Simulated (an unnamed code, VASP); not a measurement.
**Cross-check of SnS2 (Berndtite-2T) between VASP and the unnamed code**

One calculation is typed for both programs; each brings its own data sets and cutoff. How far apart do they land?

Method: plane waves, with VASP 6.6.1 beside it; band structure at HSE06 and band structure at HSEsol, in the unnamed code.

The database entry behind the starting cell differs from later determinations by our own check (c about 0.5 % short), so it need not match the best structure at ambient conditions.

### Step 1. The starting structure

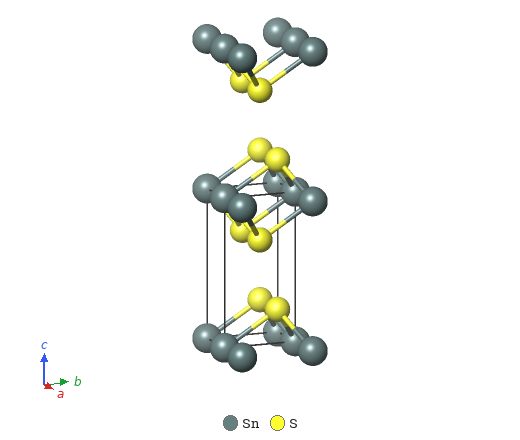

Start, viewed slightly off an axis; tin teal, sulfur yellow. 2×1×2 cells are drawn. Bonds to atoms that aren't drawn are left out. Some periodic images of atoms are drawn too.

### Step 2. VASP: band structure, HSE06

Levels along a path test the potential and the projectors away from the mesh points.

Lines of VASP's logs that name or quote its potential files are left out.

Input file INCAR:

```
SYSTEM = SnS2
PREC = Accurate
ENCUT = 400
EDIFF = 1E-06
NELM = 100
ISMEAR = 0
SIGMA = 0.02
LREAL = .FALSE.
ALGO = Normal
LHFCALC = .TRUE.
AEXX = 0.25
GGA = PE
HFSCREEN = 0.2
LASPH = .TRUE.
NBANDS = 19
PRECFOCK = Fast
LORBIT = 11
LWAVE = .FALSE.
LCHARG = .FALSE.
KPAR = 4
```

Input file POSCAR:

```
SnS2
1.0
    3.6390000000      0.0000000000      0.0000000000
   -1.8195000000      3.1514664444      0.0000000000
    0.0000000000      0.0000000000      5.8680000000
Sn S
1 2
Direct
    0.0000000000      0.0000000000      0.0000000000
    0.3333333333      0.6666666667      0.2500000000
    0.6666666667      0.3333333333      0.7500000000
```

Input file KPOINTS:

```
Automatic mesh
0
Gamma
4 4 3
0 0 0
```

Input file KPOINTS_OPT:

```
Line mode
6
Line-mode
Reciprocal
  0.00000000   0.00000000   0.00000000 GAMMA
  0.50000000   0.00000000   0.00000000 M

  0.50000000   0.00000000   0.00000000 M
  0.33333333   0.33333333   0.00000000 K

  0.33333333   0.33333333   0.00000000 K
  0.00000000   0.00000000   0.00000000 GAMMA

  0.00000000   0.00000000   0.00000000 GAMMA
  0.00000000   0.00000000   0.50000000 A

  0.00000000   0.00000000   0.50000000 A
  0.50000000   0.00000000   0.50000000 L

  0.50000000   0.00000000   0.50000000 L
  0.33333333   0.33333333   0.50000000 H

  0.33333333   0.33333333   0.50000000 H
  0.00000000   0.00000000   0.50000000 A

  0.50000000   0.00000000   0.50000000 L
  0.50000000   0.00000000   0.00000000 M

  0.33333333   0.33333333   0.00000000 K
  0.33333333   0.33333333   0.50000000 H
```

Potentials, in the order of the species: Sn_d and S (PBE family, release 64).

Command:

```sh
> mpirun -np 4 vasp_std
```

Numbers of over 12 decimals in the logs are rounded to 6 here.

Log:

```text
[banner, memory and clock lines left out]
running    4 mpi-ranks, on    1 nodes
 distrk:  each k-point on    1 cores,    4 groups
 distr:  one band on    1 cores,    1 groups

 POSCAR found type information on POSCAR SnS
 POSCAR found :  2 types and       3 ions
 LDA part: xc-table for (Slater+PW92), standard interpolation
 found WAVECAR, reading the header
 POSCAR, INCAR and KPOINTS ok, starting setup
 FFT: planning ... GRIDC
 FFT: planning ... GRID_SOFT
 FFT: planning ... GRID
 reading WAVECAR
 the WAVECAR file was read successfully
 initial charge from wavefunction
 entering main loop
       N       E                     dE             d eps       ncg     rms          rms(c)
DAV:   1    -0.161537380295E+02   -0.16154E+02   -0.50215E-01   379   0.605E+00    0.158E+00
DAV:   2    -0.161627481669E+02   -0.90101E-02   -0.41147E-02   371   0.123E+00    0.103E+00
DAV:   3    -0.161620120149E+02    0.73615E-03   -0.28969E-03   528   0.385E-01    0.656E-01
DAV:   4    -0.161617767627E+02    0.23525E-03   -0.36950E-04   422   0.145E-01    0.376E-01
DAV:   5    -0.161616919260E+02    0.84837E-04   -0.64492E-05   396   0.727E-02    0.213E-01
DAV:   6    -0.161616633570E+02    0.28569E-04   -0.26960E-05   384   0.430E-02    0.118E-01
DAV:   7    -0.161616553937E+02    0.79633E-05   -0.78078E-06   413   0.219E-02    0.687E-02
DAV:   8    -0.161616528794E+02    0.25144E-05   -0.15115E-06   282   0.109E-02    0.411E-02
DAV:   9    -0.161616522847E+02    0.59467E-06   -0.67397E-07   201   0.784E-03
   1 F= -.16161652E+02 E0= -.16161652E+02  d E =-.850929E-33
 Start KPOINTS_OPT (optional k-point list driver)
k-point batch [1-9\54]
       N       E                     dE             ncg
DAV:   1     0.373046604255E+03   -0.42116E+04      351
DAV:   2    -0.156985262748E+04   -0.19429E+04      369
DAV:   3    -0.182749040170E+04   -0.25764E+03      399
DAV:   4    -0.184572277380E+04   -0.18232E+02      405
DAV:   5    -0.184616034141E+04   -0.43757E+00      499
DAV:   6    -0.184616650896E+04   -0.61675E-02      460
DAV:   7    -0.184616660040E+04   -0.91448E-04      521
DAV:   8    -0.184616660122E+04   -0.82086E-06      382
[...]
k-point batch [46-54\54]
       N       E                     dE             ncg
DAV:   1     0.139111194149E+03   -0.72610E+04      356
DAV:   2    -0.169234957163E+04   -0.18315E+04      375
DAV:   3    -0.190090044016E+04   -0.20855E+03      391
DAV:   4    -0.190990878944E+04   -0.90083E+01      443
DAV:   5    -0.191015444801E+04   -0.24566E+00      529
DAV:   6    -0.191015776887E+04   -0.33209E-02      484
DAV:   7    -0.191015781066E+04   -0.41789E-04      540
DAV:   8    -0.191015781104E+04   -0.38295E-06      369
```

OUTCAR, selected parts (step 2):

```text
ion  position               nearest neighbor table
   1  0.000  0.000  0.000-   2 2.56   3 2.56   3 2.56   2 2.56   3 2.56   2 2.56
   2  0.333  0.667  0.250-   1 2.56   1 2.56   1 2.56
   3  0.667  0.333  0.750-   1 2.56   1 2.56   1 2.56

  LATTYP: Found a hexagonal cell.
 ALAT       =     3.6390000000
 C/A-ratio  =     1.6125309151

 Subroutine GETGRP returns: Found 12 space group operations
 (whereof 12 operations were pure point group operations)

The static configuration has the point symmetry D_3d.

 Found      9 irreducible k-points:

   k-points           NKPTS =      9   k-points in BZ     NKDIM =     48   number of bands    NBANDS=     19

   dimension x,y,z NGX =    24 NGY =   24 NGZ =   40
   dimension x,y,z NGXF=    48 NGYF=   48 NGZF=   80

   ENCUT  =  400.0 eV  29.40 Ry    5.42 a.u.   5.93  5.93  9.57*2*pi/ulx,y,z

   NELECT =      26.0000    total number of electrons

 k-points in reciprocal lattice and weights: Automatic mesh
   0.00000000  0.00000000  0.00000000       0.021
   0.25000000  0.00000000  0.00000000       0.125
   0.50000000  0.00000000  0.00000000       0.062
   0.25000000  0.25000000  0.00000000       0.125
   0.00000000  0.00000000  0.33333333       0.042
   0.25000000  0.00000000  0.33333333       0.125
   0.00000000  0.25000000  0.33333333       0.125
   0.50000000  0.00000000  0.33333333       0.125
   0.25000000  0.25000000  0.33333333       0.250

  exchange ACFDT corr.  =         0.00000000  see jH, gK, PRB 81, 115126

 average (electrostatic) potential at core
       1 -95.7926       2 -82.0806       3 -82.0806

 E-fermi :   4.3159

 k-point     1 :       0.0000    0.0000    0.0000
  band No.  band energies     occupation
    ...
      9       3.4897      2.00000
     10       3.4897      2.00000
     11       3.8162      2.00000
     12       3.8162      2.00000
     13       4.1512      2.00000
     14       7.1687      0.00000
     15       8.8270      0.00000
     16      10.7637      0.00000
     17      10.7638      0.00000
     18      14.2862      0.00000
    ...

 k-point     2 :       0.2500    0.0000    0.0000
  band No.  band energies     occupation
    ...
      9       0.3912      2.00000
     10       1.8445      2.00000
     11       2.1513      2.00000
     12       3.9532      2.00000
     13       4.0563      2.00000
     14       7.7881      0.00000
     15       9.9810      0.00000
     16      11.5716      0.00000
     17      11.6570      0.00000
     18      12.5311      0.00000
    ...

 k-point     3 :       0.5000    0.0000    0.0000
  band No.  band energies     occupation
    ...
      9      -0.6128      2.00000
     10       1.1416      2.00000
     11       1.3895      2.00000
     12       3.0780      2.00000
     13       3.8919      2.00000
     14       6.7653      0.00000
     15       9.7051      0.00000
     16      11.1113      0.00000
     17      11.4944      0.00000
     18      13.1422      0.00000
    ...

  energy-cutoff  :      400.00
  volume of cell :       67.30
      direct lattice vectors                 reciprocal lattice vectors
     3.639000000  0.000000000  0.000000000     0.274800769  0.158656298  0.000000000
    -1.819500000  3.151466444  0.000000000     0.000000000  0.317312596  0.000000000
     0.000000000  0.000000000  5.868000000     0.000000000  0.000000000  0.170415815

 POSITION                                       TOTAL-FORCE (eV/Angst)
 -----------------------------------------------------------------------------------
      0.00000      0.00000      0.00000         0.000000     -0.000000      0.000000
     -0.00000      2.10098      1.46700         0.000000     -0.000000     -0.292877
      1.81950      1.05049      4.40100        -0.000000      0.000000      0.292877
 -----------------------------------------------------------------------------------
    total drift:                                0.000000      0.000001      0.000002

  FREE ENERGIE OF THE ION-ELECTRON SYSTEM (eV)
  ---------------------------------------------------
  free  energy   TOTEN  =       -16.1616522847 eV

  energy  without entropy=      -16.1616522847  energy(sigma->0) =      -16.16165228

 total charge
# of ion       s       p       d       tot
------------------------------------------
    1        0.994   1.067  10.167  12.229
    2        1.356   2.366   0.000   3.723
    3        1.356   2.366   0.000   3.723
--------------------------------------------------
tot          3.707   5.800  10.167  19.674

[... 3 further parts left out ...]
```

### Step 3. The unnamed code: band structure, HSE06

The unnamed code runs on its default PAW (the set named soft_2) files.

The same cell, functional, mesh and smearing now go to the unnamed code, which takes its cutoff from its data sets.

Input file input.yaml:

```yaml
crystal:
  lattice:
    - [3.639, 0.0, 0.0]
    - [-1.8195, 3.1514664444, 0.0]
    - [0.0, 0.0, 5.868]
  atoms:
    - { symbol: Sn, position: [0.0, 0.0, 0.0] }
    - { symbol: S, position: [0.3333333333, 0.6666666667, 0.25] }
    - { symbol: S, position: [0.6666666667, 0.3333333333, 0.75] }
hamiltonian:
  xc: { exchange: pbe, correlation: pbe, exx: { coeff: 0.25, omega: 0.2 } }
  pseudopotentials: { kind: paw }
kpoints:
  mp_grid: { grid: [4, 4, 3] }
  band_path:
    path:
      - [0.0, 0.0, 0.0]
      - [0.4, 0.0, 0.0]
      - [0.4, 0.2, 0.0]
      - [0.2, 0.2, 0.0]
      - [0.06667, 0.06667, 0.0]
      - [0.0, 0.0, 0.1]
      - [0.0, 0.0, 0.5]
      - [0.4, 0.0, 0.5]
      - [0.4, 0.2, 0.5]
      - [0.2, 0.2, 0.5]
      - [0.5, 0.0, 0.4]
      - [0.5, 0.0, 0.3]
      - [0.33333, 0.33333, 0.0]
      - [0.33333, 0.33333, 0.5]
    npoints: 1
scf:
  occupations: { method: gaussian, width: 0.02 }
  n_extra_bands: 7
output:
  forces: true
  stress: true
  eigenvalues: true
  write_density: true
  write_potential: true
  elf: true
  volumetric_format: npy
```

Command:

```sh
> dft run input.yaml --threads 4 --pin off --max-ram 9216MiB --backend cpu --events-out ev --progress --plain --runs-dir out
```

Log:

```text
Warning: output.stress: scf.convergence.dr2_threshold = 1e-7 eV (the SCF's general default) is looser than the 3e-10 eV advised for a printed stress (1e-10 eV for each atom of the cell: 3). What an SCF threshold leaves in a stress goes as its square root, and in the free energy as the threshold itself, and one threshold admits the most on a small cell: [figures from the program's tests cut] Set scf.convergence.dr2_threshold to 3e-10 eV or tighter. The threshold is an SCF's pass mark: one that does not reach it within its budget of iterations ends unconverged, or closes short of it on a stop that the run arms, and scf.convergence.dr2_threshold's page says what that costs each kind of run
Warning: output.stress: scf.exx.energy_threshold = 1e-6 eV is looser than the 3e-8 eV advised for a stress under a hybrid functional (1e-8 eV for each atom of the cell: 3). Every SCF of the exchange loop can meet its threshold on dr2 while the loop round them stops early: no threshold on dr2 bounds what that leaves in the stress. Set scf.exx.energy_threshold to 3e-8 eV or tighter. The threshold is the loop's pass mark: a loop that does not reach it within its budget of cycles ends unconverged, and scf.exx.energy_threshold's page has the law
scf.n_extra_bands = 7 over 13 filled bands (N_el = 26.0): the run solves 20 bands
Engine: dft, aarch64-unknown-linux-gnu
Pseudopotentials: kind: paw
Pseudopotential: Sn, paw, valence charge 14, recommended cutoff 420 eV (normal), Sn.paw
Pseudopotential: S, paw, valence charge 6, recommended cutoff 420 eV (normal), S.paw
Functional definition: unnamed
  parameter a_1 = 0.25
  parameter omega_1 = 0.2/angstrom
  exchange = pbe_x + (-a_1)*pbe_x_sr(omega_1) + a_1*exact_x_sr(omega_1)
  correlation = pbe_c
Crystal: 3 atoms, lattice volume = 67.295 Å³
Basis set: ecut = 420 eV, 1315 PW (Γ), exchange–correlation on 50×50×80 points (8 copies of the dense FFT grid, shifted against one another)
Bands: 20, of which v1, the nominal top of the filled ones, is band 13 counted from 1 (12 counted from 0)
Symmetry: 12 space group operations
Space group: P-3m1 (ITA 164), of the structure as read, at distance tolerance 4.1e-5 Å
k-points: 9 of 48
Non-local potential: Sn, projectors of the file, l = 0: 2, l = 1: 2, l = 2: 2, l = 3: 2
Non-local potential: S, projectors of the file, l = 0: 2, l = 1: 2, l = 2: 2
PAW form: soft (Blöchl's): semilocal exchange-correlation on the pseudo side does not see the compensation charge
PAW frozen core: Sn, regenerated for the run's functional, and the local potential with it (the file was generated under x = pbe(κ = 0.804, μ = 0.219515), c = pbe(β = 0.066725))
PAW frozen core: S, regenerated for the run's functional, and the local potential with it (the file was generated under x = pbe(κ = 0.804, μ = 0.219515), c = pbe(β = 0.066725))
PAW one-centre angular grid: Sn, 590 points (default); XC on 64 Gauss nodes
PAW one-centre angular grid: S, 110 points (default); XC on 64 Gauss nodes
Initial density: superposition of atomic densities (neutral atoms: chi_scale 0, normalization atom), corrected by the library's trained network
Initial wavefunctions: pseudopotential atomic-orbital guess
Functional: x = pbe(κ = 0.804, μ = 0.219515), c = pbe(β = 0.066725), warm-up for x = pbe(κ = 0.804, μ = 0.219515) + 0.25 (exact − pbe) at short range (hse, ω = 0.2 Å⁻¹), c = pbe(β = 0.066725)
SCF iter   1: F=—  HF=-7829.319006 eV  |F-HF|=—  |Δ(HF+E_count)|=         —  Δρ=1.33e-3  dr2=1.21e-3  ethr=1.77e-3  ⟨swp⟩=13.8  Hψ=955  notcnv=0
preconditioner: auto → none  [insulator: Δε(μ)=1.424 eV  Ē_g=17.800 eV  σ=0.020 eV  W_gap=1.00  n_scr=22 (ndim 8)  ℏωp=23.1 eV  f_vac=0.022  D(μ)=0.00/eV (n_scr^D=0)]
SCF iter   2: F=—  HF=-7829.319351 eV  |F-HF|=—  |Δ(HF+E_count)|=   3.45e-4  Δρ=7.44e-4  dr2=2.96e-4  ethr=4.64e-6  ⟨swp⟩=5.1  Hψ=594  notcnv=0  defer=5
SCF iter   3: F=-7829.319469 eV  HF=-7829.319472 eV  |F-HF|=3.16e-6  |Δ(HF+E_count)|=   1.21e-4  Δρ=3.96e-4  dr2=1.12e-4  ethr=1.14e-6  ⟨swp⟩=3.3  Hψ=360  notcnv=0  defer=1
SCF 1 stopped early in 3 iterations: F = -7829.319469 eV  dr2 = 1.12e-4
  greatest PAW one-centre occupation: 0.993 electrons in one spin orbital (limit 2), on the Sn atom at site 0 (counted from 0), in its partial waves of l = 2
Initial density: handed on by an earlier stage of this run
Initial wavefunctions: those handed on with the density
Functional: x = pbe(κ = 0.804, μ = 0.219515) + 0.25 (exact − pbe) at short range (hse, ω = 0.2 Å⁻¹), c = pbe(β = 0.066725)
Exchange kernel: α = 0.2500, screened, ω = 0.2000 Å⁻¹, Wigner–Seitz truncation, v(0) = 1099.8622 eV·Å³, q-mesh 4×4×3, nearest image of the exchange supercell L = 14.56 Å, pair-density grid 15×15×25, without the augmentation charges, whose exchange is taken in its separable form by FFT convolution over the k-point mesh (sized by the pseudopotential files, 24×24×40 at the most), smooth part of the exact exchange by density-matrix convolution
Frozen-core exchange: fock
SCF iter   1: F=—  HF=-7834.584859 eV  |F-HF|=—  |Δ(HF+E_count)|=         —  Δρ=6.26e-3  dr2=1.77e-2  ethr=4.31e-6  ⟨swp⟩=7.0  Hψ=883  notcnv=0
preconditioner: auto → none  [insulator: Δε(μ)=2.314 eV  Ē_g=19.943 eV  σ=0.020 eV  W_gap=1.00  n_scr=22 (ndim 8)  ℏωp=23.1 eV  f_vac=0.023  D(μ)=0.00/eV (n_scr^D=0)]
SCF iter   2: F=—  HF=-7834.580603 eV  |F-HF|=—  |Δ(HF+E_count)|=   4.26e-3  Δρ=2.75e-3  dr2=4.80e-3  ethr=4.31e-6  ⟨swp⟩=4.0  Hψ=581  notcnv=0
SCF iter   3: F=—  HF=-7834.580073 eV  |F-HF|=—  |Δ(HF+E_count)|=   5.30e-4  Δρ=1.03e-3  dr2=2.73e-3  ethr=4.31e-6  ⟨swp⟩=4.0  Hψ=546  notcnv=0
SCF iter   4: F=—  HF=-7834.588328 eV  |F-HF|=—  |Δ(HF+E_count)|=   8.26e-3  Δρ=8.75e-4  dr2=4.49e-4  ethr=4.31e-6  ⟨swp⟩=4.0  Hψ=559  notcnv=0
iter 5 solved again at ethr=1.23e-8 eV; its pass at ethr=1.48e-6 eV (dr2=3.21e-6 eV) is discarded
SCF iter   5: F=—  HF=-7834.588221 eV  |F-HF|=—  |Δ(HF+E_count)|=   1.07e-4  Δρ=9.30e-5  dr2=2.20e-5  ethr=1.23e-8  ⟨swp⟩=4.0  Hψ=765  notcnv=0
SCF iter   6: F=—  HF=-7834.588397 eV  |F-HF|=—  |Δ(HF+E_count)|=   1.76e-4  Δρ=1.37e-4  dr2=2.17e-5  ethr=1.23e-8  ⟨swp⟩=5.0  Hψ=557  notcnv=0
SCF iter   7: F=-7834.588391 eV  HF=-7834.588390 eV  |F-HF|=4.69e-8  |Δ(HF+E_count)|=   6.16e-6  Δρ=1.78e-5  dr2=4.18e-7  ethr=1.23e-8  ⟨swp⟩=4.0  Hψ=383  notcnv=0
SCF 2 stopped early in 7 iterations: F = -7834.588391 eV  dr2 = 4.18e-7
  Residual-converged pass: ⟨swp⟩=3.9  Hψ=435  notcnv=0  max |occ|·‖R‖ = 6.2e-6 eV (tolerance 6.7e-6 eV)  dr2=4.17e-7  dr2_onsite=5.35e-9  max |Δocc| = 0.0e0
hybrid outer 1: dexx = +9.842e-3 eV, tail = 3.91e-5 eV
Exchange kernel: α = 0.2500, screened, ω = 0.2000 Å⁻¹, Wigner–Seitz truncation, v(0) = 1099.8622 eV·Å³, q-mesh 4×4×3, nearest image of the exchange supercell L = 14.56 Å, pair-density grid 15×15×25, without the augmentation charges, whose exchange is taken in its separable form by FFT convolution over the k-point mesh (sized by the pseudopotential files, 24×24×40 at the most), smooth part of the exact exchange by density-matrix convolution
Frozen-core exchange: fock
SCF iter   1: F=—  HF=-7834.588222 eV  |F-HF|=—  |Δ(HF+E_count)|=         —  Δρ=1.82e-5  dr2=1.71e-7  ethr=7.52e-7  ⟨swp⟩=4.1  Hψ=413  notcnv=0
preconditioner: auto → none  [insulator: Δε(μ)=2.341 eV  Ē_g=19.986 eV  σ=0.020 eV  W_gap=1.00  n_scr=22 (ndim 8)  ℏωp=23.1 eV  f_vac=0.024  D(μ)=0.00/eV (n_scr^D=0)]
SCF iter   2: F=—  HF=-7834.588223 eV  |F-HF|=—  |Δ(HF+E_count)|=   5.13e-7  Δρ=1.32e-5  dr2=7.83e-8  ethr=5.62e-10  ⟨swp⟩=4.4  Hψ=551  notcnv=0
SCF iter   3: F=—  HF=-7834.588223 eV  |F-HF|=—  |Δ(HF+E_count)|=   1.35e-8  Δρ=5.89e-6  dr2=7.95e-9  ethr=2.86e-10  ⟨swp⟩=2.6  Hψ=312  notcnv=0
SCF iter   4: F=-7834.588223 eV  HF=-7834.588223 eV  |F-HF|=9.80e-10  |Δ(HF+E_count)|=   1.68e-8  Δρ=1.33e-6  dr2=1.17e-9  ethr=2.60e-11  ⟨swp⟩=4.4  Hψ=504  notcnv=0  defer=2
SCF 3 converged in 4 iterations: F = -7834.588223 eV  dr2 = 1.17e-9
  Residual-converged pass: ⟨swp⟩=3.3  Hψ=386  notcnv=0  max |occ|·‖R‖ = 5.1e-7 eV (tolerance 5.4e-7 eV)  dr2=1.18e-9  dr2_onsite=1.70e-10  max |Δocc| = 0.0e0
hybrid outer 2: dexx = +2.221e-7 eV, tail = 6.89e-9 eV, Δε = 3.85e-3 eV (about 1.02e-4 eV left of the loop's levels), ΔF = 2.81e-3 eV/Å (tail 4.06e-4)
NSCF: frozen V_eff on 14 k-points
hybrid SCF converged: 2 outer / 11 inner (+3 warm-up), last move |dexx| = 2.22e-7 eV, tail = 6.89e-9 eV
Stability not checked: this state was not tested for a lower state beside it, because the functional holds exact exchange (a hybrid, or Hartree-Fock), whose exchange loop this test does not read (fock_operator; see scf.lower_state_search)
Free energy (F): -7834.588222 eV
Frozen-core exchange: fock
Harris-Foulkes:  -7834.588222 eV  (|F-HF|=9.80e-10)
Internal energy: -7834.588222 eV  (E = F + TS)
E sigma→0 (E₀):  -7834.588222 eV
Fermi energy:    7.183098 eV
--- Per-component energies (eV) ---
  E_band       = -159.220682
  E_kinetic    = 400.497235
  E_local      = -1576.209759  (includes V_loc(G=0)·N_el)
  E_nonlocal   = 26.082852
  E_hartree    = 839.527063
  E_xc         = -454.306568
  E_vxc        = -215.515256  (∫ρ·V_xc dr)
  E_exx        = -59.619518  (= α·E_x^exact, valence–valence)
  E_paw        = -5410.974759  (= ΣΔE_a)
  E_vpaw       = -353.892078  (= ΣTr[D̂ρ^β])
  E_aug_tail   = 0.000002  (compensation charges beyond the density's cutoff)
  E_ewald      = -1599.657904
  E_core_change = 0.073133  (= ΣΔE_core)
  E_smearing   = -0.000000  (= −TS)
  E_closure    = -0.000000  (closes the sum)
  Σ components = -7834.588222   (vs F -7834.588222, Δ=-9.09e-13)
--- Forces (eV/Å), atoms counted from 1 ---
  atom   1  Sn     0.00000000     0.00000000     0.00000000
  atom   2  S      0.00000000     0.00000000    -0.28164359
  atom   3  S     -0.00000000    -0.00000000     0.28164359
  max |Σ_I F_I| component: 5.55e-17 eV/Å
--- Stress (GPa, compression-positive) ---
        1.738200       0.000000       0.000000
        0.000000       1.738200      -0.000000
        0.000000      -0.000000       0.468098
  P = ⅓ Tr σ = 1.3148 GPa (13.148 kbar)
--- Band table (eV; the first three rows and the last of 9) ---
  k-point 0: bands = [... 9 lower, 5.3347, 5.6645, 5.6645, 6.0128, 8.9952, 10.6622, 12.6035, 12.6035, ... 3 higher]
  k-point 1: bands = [... 9 lower, 5.2575, 5.2575, 5.7803, 5.7803, 9.9578, 10.7365, 12.3818, 12.3818, ... 3 higher]
  k-point 2: bands = [... 9 lower, 3.6905, 3.9961, 5.8127, 5.9044, 9.6360, 11.8123, 13.4146, 13.5001, ... 3 higher]
  k-point 8: bands = [... 9 lower, 2.2327, 3.1174, 4.8561, 5.6943, 9.7815, 12.4185, 13.4601, 14.3080, ... 3 higher]
```

Run time: 28 s. Hardware: 4 threads of Arm Neoverse V1, shared host; peak memory 0.76 GiB.

Reading the cycles: dr2 is the Hartree energy of the density residual (eV), the measure of convergence; HF is the Harris–Foulkes estimate of the energy, which meets the free energy F at convergence.

(Continued in part 2 of 2.)

[Lines on the potential files, build, host, timing and source positions are cut from VASP's logs without a mark.]

[Logs are printed without paths, hosts, clocks, repeated set-up lines and the standing remarks that a program may print on its own settings, such as how far it seeks lower states.]

[Hosts, paths, dates, database ids (printed as entryN), source tags and the programs' standing remarks are cut or masked in the printed files.]
